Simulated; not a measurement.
# C3H− (SMILES C1#C[CH-]1): functionals against CCSD(T) at one geometry

A test off equilibrium: a structure displaced at random from a GFN2-xTB minimum is computed at several levels, and each is set against CCSD(T).

Program: an electronic-structure code, Gaussian basis. Level of theory: single points in def2-TZVPPD. These are calculated values, not measurements.

Cores are frozen in the correlated methods.

### 1 Starting geometry

SMILES `C1#C[CH-]1`, 4 atoms, charge -1, spin multiplicity 1.

Atoms are counted from 1 here; the program's logs count them from 0.

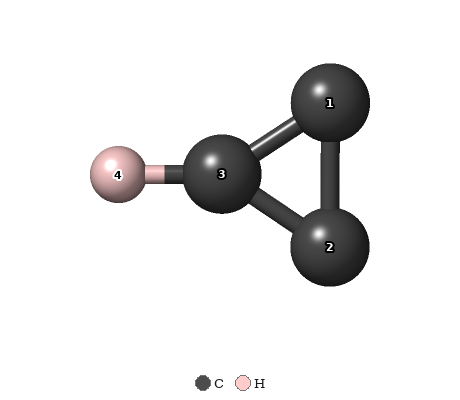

As it starts; carbon dark grey, hydrogen pink; atoms are numbered from 1 in the order of the file.

Coordinates:

| atom | x (Å) | y (Å) | z (Å) |
| --- | --- | --- | --- |
| C1 | 1.0573 | -0.3021 | 0.2811 |
| C2 | -0.2411 | -0.2805 | 1.0729 |
| C3 | -0.1418 | 0.1008 | -0.2416 |
| H4 | -0.6787 | 0.4737 | -1.1127 |

### 2 CCSD(T)/def2-TZVPPD

Input file run/in.yaml:

```yaml
crystal:
  periodic: [false, false, false]
  atoms:
    - {symbol: C, position_ang: [1.057300, -0.302100, 0.281100]}
    - {symbol: C, position_ang: [-0.241100, -0.280500, 1.072900]}
    - {symbol: C, position_ang: [-0.141800, 0.100800, -0.241600]}
    - {symbol: H, position_ang: [-0.678700, 0.473700, -1.112700]}
basis:
  gaussian: {orbitals: "def2-TZVPPD.json"}
total_charge: -1
correlation: {method: ccsd_t}
output: {forces: true}
```

The basis file named in the input lies beside it (Basis Set Exchange, JSON).

The command line of these runs was not kept.

The program printed (excerpt; [...] marks lines left out):

```text
Functional definition: HF
  name "HF"
  cite "Fock, Z. Phys. 61, 126 (1930) doi:10.1007/BF01340294"
  parent pbe
[...]
773 factors; integrals over basis functions are off by at most 7.0e-4 eV
[...]
mean field -3103.50528027 eV, -114.0517154184 hartree, gradient 9.4e-7 eV, S^2 0.000000; 0 other end points of the search recorded, 0 dependent functions left out
3 core orbitals not correlated: weight in the atoms' cores, before any rotation towards them, 1.000 or more for the frozen orbitals, at most 0.000 for the correlated occupied ones
reference -3103.50528027 eV, -114.0517154184 hartree; 7, 7 occupied and 118, 118 virtual orbitals, 773 factors
second order -12.06935375 eV of doubles, -0.00000000 eV of singles
cycle   1  -12.00493697 eV  change    6.4e-2 eV  update   8.7e-2
[...]
cycle  11  -12.43302504 eV  change    3.0e-6 eV  update   4.3e-6
perturbative correction -0.72826898 eV, -0.0267633913 hartree
[...]
Total energy: -3116.66657429 eV, -114.5353840525 hartree
Atom 0 at     1.057300    -0.302100     0.281100 Å, force     0.165011    -0.171674     0.458682 eV/Å
Atom 1 at    -0.241100    -0.280500     1.072900 Å, force     0.364602    -0.134546     0.204605 eV/Å
Atom 2 at    -0.141800     0.100800    -0.241600 Å, force    -0.550068     0.296193    -0.629735 eV/Å
Atom 3 at    -0.678700     0.473700    -1.112700 Å, force     0.020455     0.010028    -0.033552 eV/Å
Dipole moment:    -0.367841     0.259454    -0.606140 e Å
```

Wall time 16 s (4 threads, shared host); peak memory 1.1 GiB.

### 3 PBE0-D4/def2-TZVPPD

run/in.yaml, as its differences from that of step 2:

```diff
@@ -10,3 +10,3 @@
 total_charge: -1
-correlation: {method: ccsd_t}
-output: {forces: true}
+hamiltonian: {xc: pbe0, dispersion: d4}
+output: {forces: true, orbitals: {seedname: orbitals}}
```

The log in run was not kept; the run's report gives a total energy of -3119.745302 eV.

It took 0.65 s on 4 threads, shared host; peak memory 0.16 GiB.

### 4 wB97M-V/def2-TZVPPD

run/in.yaml, as its differences from that of step 3:

```diff
@@ -10,3 +10,3 @@
 total_charge: -1
-hamiltonian: {xc: pbe0, dispersion: d4}
-output: {forces: true, orbitals: {seedname: orbitals}}
+hamiltonian: {xc: {name: wB97M-V}}
+output: {forces: true}
```

The log in run was not kept; the run's report gives a total energy of -3122.698259 eV.

Run time: 1.9 s. Hardware: 4 threads, shared host; peak memory 0.22 GiB.

### 5 r2SCAN-D4/def2-TZVPPD

run/in.yaml, as its differences from that of step 4:

```diff
@@ -10,3 +10,3 @@
 total_charge: -1
-hamiltonian: {xc: {name: wB97M-V}}
+hamiltonian: {xc: r2scan, dispersion: d4}
 output: {forces: true}
```

The log in run was not kept; the run's report gives a total energy of -3121.666162 eV.

Run time: 1.2 s. Hardware: 4 threads, shared host; peak memory 0.17 GiB.

### 6 PBE-D4/def2-TZVPPD

run/in.yaml, as its differences from that of step 5:

```diff
@@ -10,3 +10,3 @@
 total_charge: -1
-hamiltonian: {xc: r2scan, dispersion: d4}
+hamiltonian: {xc: pbe, dispersion: d4}
 output: {forces: true}
```

The log in run was not kept; the run's report gives a total energy of -3119.618274 eV.

Wall time 0.55 s (4 threads, shared host); peak memory 0.15 GiB.

### 7 SPW92/def2-TZVPPD

run/in.yaml, as its differences from that of step 6:

```diff
@@ -10,3 +10,3 @@
 total_charge: -1
-hamiltonian: {xc: pbe, dispersion: d4}
+hamiltonian: {xc: lda}
 output: {forces: true}
```

The program printed (excerpt; [...] marks lines left out):

```text
Functional definition: SPW92
  name "SPW92"
  cite "Dirac, Proc. Camb. Phil. Soc. 26, 376 (1930) doi:10.1017/S0305004100016108"
  cite "Slater, Phys. Rev. 81, 385 (1951) doi:10.1103/PhysRev.81.385"
  cite "Perdew & Wang, Phys. Rev. B 45, 13244 (1992) doi:10.1103/PhysRevB.45.13244"
[...]
581 factors; their error is unknown
[...]
mean field -3094.42211622 eV, -113.7179152965 hartree, gradient 5.4e-5 eV, S^2 0.000000; 0 other end points of the search recorded, 0 dependent functions left out
[...]
reference -3094.42214788 eV, -113.7179164599 hartree; 10, 10 occupied and 118, 118 virtual orbitals, 581 factors
Total energy: -3094.42214788 eV, -113.7179164599 hartree
Atom 0 at     1.057300    -0.302100     0.281100 Å, force    -0.720360    -0.022234     0.557454 eV/Å
Atom 1 at    -0.241100    -0.280500     1.072900 Å, force     0.859690    -0.009026    -0.535374 eV/Å
Atom 2 at    -0.141800     0.100800    -0.241600 Å, force     0.049534    -0.121890     0.343805 eV/Å
Atom 3 at    -0.678700     0.473700    -1.112700 Å, force    -0.188864     0.153150    -0.365886 eV/Å
Dipole moment:    -0.376117     0.265142    -0.619221 e Å
```

Run time: 0.4 s. Hardware: 4 threads, shared host; peak memory 0.15 GiB.

### 8 B97M-V/def2-TZVPPD

run/in.yaml, as its differences from that of step 7:

```diff
@@ -10,3 +10,3 @@
 total_charge: -1
-hamiltonian: {xc: lda}
+hamiltonian: {xc: {name: B97M-V}}
 output: {forces: true}
```

The log in run was not kept; the run's report gives a total energy of -3123.918887 eV.

Run time: 2.1 s. Hardware: 4 threads, shared host; peak memory 0.19 GiB.

### 9 The levels compared

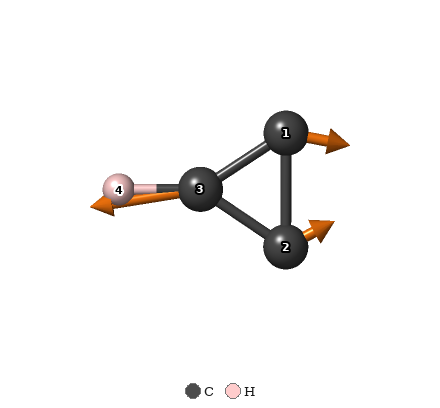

Forces at CCSD(T); the longest arrow is 0.89 eV/Å.

```
   method  RMS force component (eV/Å)  RMS error against CCSD(T) (eV/Å)  angle to CCSD(T) forces (°)
  CCSD(T)                       0.323                         reference                    reference
  PBE0-D4                       0.381                             0.451                         79.2
  wB97M-V                       0.391                             0.463                         80.3
r2SCAN-D4                       0.277                             0.335                         67.5
   PBE-D4                       0.272                             0.174                         32.6
    SPW92                       0.427                             0.523                         87.4
   B97M-V                       0.332                             0.434                         83.0
```

What each level took, beside its miss in the forces (shared host):

```
   method    time  RMS force error (eV/Å)
  CCSD(T)    16 s                       0
  PBE0-D4  0.65 s                   0.451
  wB97M-V   1.9 s                   0.463
r2SCAN-D4   1.2 s                   0.335
   PBE-D4  0.55 s                   0.174
    SPW92   0.4 s                   0.523
   B97M-V   2.1 s                   0.434
```

### 10 Outcome

| quantity | value |
| --- | --- |
| RMS force component | 0.272 to 0.427 eV/Å over the methods |
| RMS force error | PBE0-D4 0.451, wB97M-V 0.463, r2SCAN-D4 0.335, PBE-D4 0.174, SPW92 0.523, B97M-V 0.434 eV/Å |
| HOMO and LUMO, PBE0-D4 | -0.01 and 4.61 eV |
| T1 diagnostic | 0.014 |

**Reading.** On forces the order runs from PBE-D4 to SPW92. Frozen-core CCSD(T) forces in triple zeta carry basis errors of their own, and this is one geometry, so small gaps rank nothing.
